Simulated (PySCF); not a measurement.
# IBr: basis, grid and Hamiltonian

Aim: see how much the energy and properties of IBr depend on the numerical set-up.

Computed with PySCF 2.14.0. Level: each script names its method and basis.

4 further runs of the same task are left out: 2 for a known fault of the program, 2 that didn't finish.

## Step 1: Starting geometry

IBr: 2 atoms, charge 0, spin multiplicity 1.

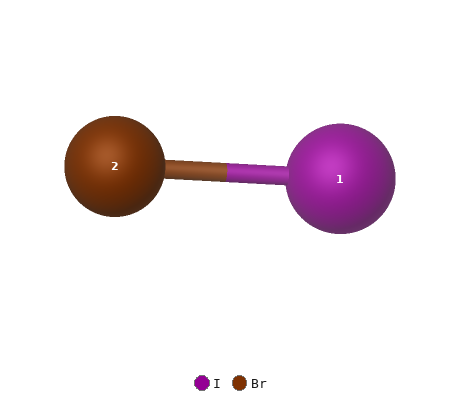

Start geometry, drawn with iodine purple, bromine brown; atoms are numbered from 1 in the order of the file.

## Step 2: Base script

input.py reads:

```python
from pyscf import gto, dft

mol = gto.M(
    atom='I 0 0 0; Br 0 0 2.425',
    basis='sbkjc',
    ecp={'I': 'sbkjc', 'Br': 'sbkjc'},
    charge=0,
    spin=0,
    verbose=4,
)
mf = dft.RKS(mol, xc='m06l')
mf.kernel()
mf.dip_moment()
print('orbital energies (hartree):', mf.mo_energy[..., max(0, mol.nelec[1]-3):mol.nelec[0]+3].round(4))
```

On the command line:

```console
$ OMP_NUM_THREADS=1 python input.py
```

The log of this run is left out.

It gives: E(SCF) = -24.780075 Eh, 8 cycles, μ = 0.91 D.

The bond length is a typed value, not an optimised one.

## Step 3: Integration grid 5

Run 1 changes integration grid: default → 5.

input.py, as its differences from that of step 2:

```diff
@@ -11,2 +11,3 @@
 mf = dft.RKS(mol, xc='m06l')
+mf.grids.level = 5
 mf.kernel()
```

On the command line:

```console
$ OMP_NUM_THREADS=1 python input.py
```

Output, shortened:

```text
[lines on the frontier levels of each cycle are left out]
PySCF version 2.14.0

[INPUT] verbose = 4
[INPUT] num. atoms = 2
[INPUT] num. electrons = 14
[INPUT] charge = 0
[INPUT] spin (= nelec alpha-beta = 2S) = 0
[INPUT] symmetry False subgroup None
[INPUT] Mole.unit = angstrom
[INPUT] Symbol           X                Y                Z      unit          X                Y                Z       unit  Magmom
[INPUT]  1 I      0.000000000000   0.000000000000   0.000000000000 AA    0.000000000000   0.000000000000   0.000000000000 Bohr   0.0
[INPUT]  2 Br     0.000000000000   0.000000000000   2.425000000000 AA    0.000000000000   0.000000000000   4.582585852070 Bohr   0.0

nuclear repulsion = 10.6926529216825
number of shells = 8
number of NR pGTOs = 40
number of NR cGTOs = 16
basis = sbkjc
ecp = {'I': 'sbkjc', 'Br': 'sbkjc'}

******** <class 'pyscf.dft.rks.RKS'> ********
method = RKS
initial guess = minao
damping factor = 0
level_shift factor = 0
DIIS = <class 'pyscf.scf.diis.CDIIS'>
diis_start_cycle = 1
diis_space = 8
diis_damp = 0
SCF conv_tol = 1e-09
SCF conv_tol_grad = None
SCF max_cycles = 50
direct_scf = True
direct_scf_tol = 1e-13
XC library pyscf.dft.libxc version 7.0.0
    S. Lehtola, C. Steigemann, M. J.T. Oliveira, and M. A.L. Marques.,  SoftwareX 7, 1–5 (2018)
XC functionals = m06l
    Y. Zhao and D. G. Truhlar.,  J. Chem. Phys. 125, 194101 (2006)
    Y. Zhao and D. G. Truhlar.,  J. Chem. Phys. 125, 194101 (2006)
    Y. Zhao and D. G. Truhlar.,  Theor. Chem. Acc. 120, 215 (2008)
radial grids:
    Treutler-Ahlrichs [JCP 102, 346 (1995); DOI:10.1063/1.469408] (M4) radial grids

becke partition: Becke, JCP 88, 2547 (1988); DOI:10.1063/1.454033
pruning grids: <function nwchem_prune>
grids dens level: 5
symmetrized grids: False
atomic radii adjust function: <function treutler_atomic_radii_adjust>
small_rho_cutoff = 0
Set gradient conv threshold to 3.16228e-05
Initial guess from minao.
tot grids = 91560
init E= -24.4565157699596
cycle= 1 E= -24.7141248440317  delta_E= -0.258  |g|= 0.361  |ddm|= 3.05
cycle= 2 E= -24.7502044393834  delta_E= -0.0361  |g|= 0.237  |ddm|= 1.33
cycle= 3 E= -24.7709644559926  delta_E= -0.0208  |g|= 0.124  |ddm|= 0.649
cycle= 4 E= -24.7800519029545  delta_E= -0.00909  |g|= 0.00597  |ddm|= 0.25
cycle= 5 E= -24.7800704293029  delta_E= -1.85e-05  |g|= 0.001  |ddm|= 0.0126
cycle= 6 E= -24.7800710124053  delta_E= -5.83e-07  |g|= 6.42e-05  |ddm|= 0.00241
cycle= 7 E= -24.780071014971  delta_E= -2.57e-09  |g|= 5.75e-06  |ddm|= 0.000167
cycle= 8 E= -24.7800710149921  delta_E= -2.11e-11  |g|= 3.68e-07  |ddm|= 1.41e-05
Extra cycle  E= -24.7800710149922  delta_E= -7.82e-14  |g|= 1.49e-07  |ddm|= 1.13e-06
converged SCF energy = -24.7800710149922
Dipole moment(X, Y, Z, Debye):  0.00000, -0.00000, -0.91497
orbital energies (hartree): [-0.3233 -0.2469 -0.2469 -0.151   0.2131  0.2319]
```

It took 3.6 s on 1 thread of Intel Xeon Platinum 8488C, shared host; peak memory 0.17 GiB.

Outcome: E(SCF) = -24.780071 Eh (+0.0001 eV from the base), 8 cycles, μ = 0.91 D.

## Step 4: Cartesian functions on

Run 2 changes Cartesian functions: off → on.

input.py, as its differences from that of step 2:

```diff
@@ -8,2 +8,3 @@
     spin=0,
+    cart=True,
     verbose=4,
```

On the command line:

```console
$ OMP_NUM_THREADS=1 python input.py
```

Output, shortened:

```text
[lines on the frontier levels of each cycle are left out]
[... 9 set-up lines left out, the same as in an earlier log ...]
[INPUT] Cartesian GTO integrals (6d 10f)
[... 36 set-up lines left out, the same as in an earlier log ...]
grids dens level: 3
[... 5 set-up lines left out, the same as in an earlier log ...]
tot grids = 42384
init E= -24.4564685383164
cycle= 1 E= -24.7140615498651  delta_E= -0.258  |g|= 0.361  |ddm|= 3.05
cycle= 2 E= -24.7502319603286  delta_E= -0.0362  |g|= 0.237  |ddm|= 1.33
cycle= 3 E= -24.7709689741456  delta_E= -0.0207  |g|= 0.124  |ddm|= 0.649
cycle= 4 E= -24.7800556209351  delta_E= -0.00909  |g|= 0.00595  |ddm|= 0.25
cycle= 5 E= -24.7800740334608  delta_E= -1.84e-05  |g|= 0.000992  |ddm|= 0.0126
cycle= 6 E= -24.7800746063799  delta_E= -5.73e-07  |g|= 6.33e-05  |ddm|= 0.00239
cycle= 7 E= -24.7800746088844  delta_E= -2.5e-09  |g|= 5.71e-06  |ddm|= 0.000165
cycle= 8 E= -24.7800746089052  delta_E= -2.08e-11  |g|= 3.64e-07  |ddm|= 1.4e-05
Extra cycle  E= -24.7800746089053  delta_E= -7.11e-14  |g|= 1.46e-07  |ddm|= 1.11e-06
converged SCF energy = -24.7800746089053
Dipole moment(X, Y, Z, Debye):  0.00000,  0.00000, -0.91416
orbital energies (hartree): [-0.3233 -0.2469 -0.2469 -0.151   0.2131  0.232 ]
```

Wall time 2.3 s (1 thread of Intel Xeon Platinum 8488C, shared host).

This run: E(SCF) = -24.780075 Eh (no change), 8 cycles, μ = 0.91 D.

## Step 5: Integration grid 6

Run 3 changes integration grid: default → 6.

input.py, as its differences from that of step 2:

```diff
@@ -11,2 +11,3 @@
 mf = dft.RKS(mol, xc='m06l')
+mf.grids.level = 6
 mf.kernel()
```

On the command line:

```console
$ OMP_NUM_THREADS=1 python input.py
```

Output, shortened:

```text
[lines on the frontier levels of each cycle are left out]
[... 45 set-up lines left out, the same as in an earlier log ...]
grids dens level: 6
[... 5 set-up lines left out, the same as in an earlier log ...]
tot grids = 129336
init E= -24.456493567673
cycle= 1 E= -24.7141035048607  delta_E= -0.258  |g|= 0.361  |ddm|= 3.05
cycle= 2 E= -24.7501970279902  delta_E= -0.0361  |g|= 0.237  |ddm|= 1.33
cycle= 3 E= -24.7709596865162  delta_E= -0.0208  |g|= 0.124  |ddm|= 0.649
cycle= 4 E= -24.7800482457682  delta_E= -0.00909  |g|= 0.00597  |ddm|= 0.25
cycle= 5 E= -24.7800667738024  delta_E= -1.85e-05  |g|= 0.001  |ddm|= 0.0126
cycle= 6 E= -24.7800673567018  delta_E= -5.83e-07  |g|= 6.42e-05  |ddm|= 0.00241
cycle= 7 E= -24.7800673592711  delta_E= -2.57e-09  |g|= 5.75e-06  |ddm|= 0.000167
cycle= 8 E= -24.7800673592923  delta_E= -2.12e-11  |g|= 3.68e-07  |ddm|= 1.41e-05
Extra cycle  E= -24.7800673592924  delta_E= -7.82e-14  |g|= 1.49e-07  |ddm|= 1.13e-06
converged SCF energy = -24.7800673592924
Dipole moment(X, Y, Z, Debye):  0.00000, -0.00000, -0.91482
orbital energies (hartree): [-0.3233 -0.2469 -0.2469 -0.151   0.2131  0.232 ]
```

It took 4.1 s on 1 thread of Intel Xeon Platinum 8488C, shared host.

This run: E(SCF) = -24.780067 Eh (+0.0002 eV from the base), 8 cycles, μ = 0.91 D.

## Step 6: Density fitting auto

Run 4 changes density fitting: none → auto.

input.py, as its differences from that of step 2:

```diff
@@ -11,2 +11,3 @@
 mf = dft.RKS(mol, xc='m06l')
+mf = mf.density_fit()
 mf.kernel()
```

On the command line:

```console
$ OMP_NUM_THREADS=1 python input.py
```

Output, shortened:

```text
[lines on the frontier levels of each cycle are left out]
[... 20 set-up lines left out, the same as in an earlier log ...]
******** <class 'pyscf.df.df_jk.DFRKS'> ********
method = DFRKS
[... 10 set-up lines left out, the same as in an earlier log ...]
direct_scf = False
[... 18 set-up lines left out, the same as in an earlier log ...]
ETB for Br: l = 0, exps = 0.19134 * 2^n , n = 0..5
ETB for Br: l = 1, exps = 0.19134 * 2^n , n = 0..5
ETB for Br: l = 2, exps = 0.19134 * 2^n , n = 0..5
ETB for I: l = 0, exps = 0.156 * 2^n , n = 0..5
ETB for I: l = 1, exps = 0.156 * 2^n , n = 0..5
ETB for I: l = 2, exps = 0.156 * 2^n , n = 0..5
[... 1 set-up line left out, the same as in an earlier log ...]
WARN: Even tempered Gaussians are generated as DF auxbasis for  Br I
[... 1 set-up line left out, the same as in an earlier log ...]
init E= -24.4565530402786
cycle= 1 E= -24.7144546863047  delta_E= -0.258  |g|= 0.362  |ddm|= 3.05
cycle= 2 E= -24.7508252387561  delta_E= -0.0364  |g|= 0.236  |ddm|= 1.33
cycle= 3 E= -24.7715145699218  delta_E= -0.0207  |g|= 0.123  |ddm|= 0.646
cycle= 4 E= -24.7804765544978  delta_E= -0.00896  |g|= 0.00594  |ddm|= 0.248
cycle= 5 E= -24.7804949011771  delta_E= -1.83e-05  |g|= 0.000986  |ddm|= 0.0126
cycle= 6 E= -24.7804954677936  delta_E= -5.67e-07  |g|= 6.34e-05  |ddm|= 0.00238
cycle= 7 E= -24.7804954703167  delta_E= -2.52e-09  |g|= 5.61e-06  |ddm|= 0.000167
cycle= 8 E= -24.7804954703369  delta_E= -2.02e-11  |g|= 3.59e-07  |ddm|= 1.37e-05
Extra cycle  E= -24.7804954703369  delta_E= -4.97e-14  |g|= 1.48e-07  |ddm|= 1.1e-06
converged SCF energy = -24.7804954703369
Dipole moment(X, Y, Z, Debye):  0.00000, -0.00000, -0.91112
orbital energies (hartree): [-0.3232 -0.247  -0.247  -0.1501  0.2128  0.2318]
```

Run time: 1.7 s. Hardware: 1 thread of Intel Xeon Platinum 8488C, shared host.

Result: E(SCF) = -24.780495 Eh (-0.0115 eV from the base), 8 cycles, μ = 0.91 D.

## Step 7: Comparison

| run | E(SCF) (hartree) | from base (eV) | cycles | gap (eV) | SCF dipole (D) | functions |
| --- | --- | --- | --- | --- | --- | --- |
| base | -24.780075 | 0 | 8 | 2.61 | 0.91 | 16 |
| integration grid 5 | -24.780071 | +0.0001 | 8 | 2.61 | 0.91 | 16 |
| Cartesian functions on | -24.780075 | 0.0000 | 8 | 2.61 | 0.91 | 16 |
| integration grid 6 | -24.780067 | +0.0002 | 8 | 2.61 | 0.91 | 16 |
| density fitting auto | -24.780495 | -0.0115 | 8 | 2.64 | 0.91 | 16 |

Wall time on 1 thread of Intel Xeon Platinum 8488C, shared host, start-up included: base 1.9 s; integration grid 5 3.6 s; Cartesian functions on 2.3 s; integration grid 6 4.1 s; density fitting auto 1.7 s.

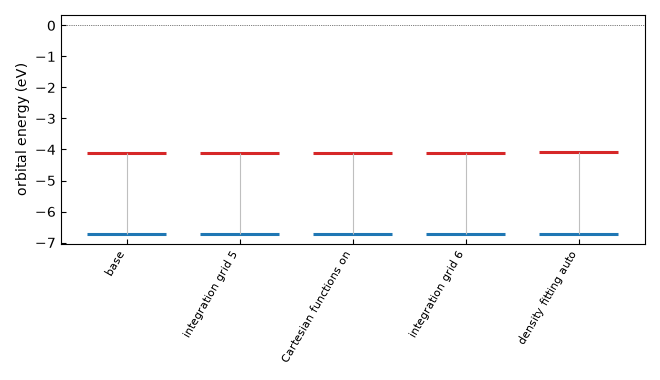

Frontier levels by run: filled blue, empty red.

The SCF energy stays the same, to the digits that matter, with Cartesian functions on. The basis has no d shells, so the Cartesian switch can't act. The largest comparable shift of the SCF energy, -0.011 eV, comes with the run “density fitting auto”.
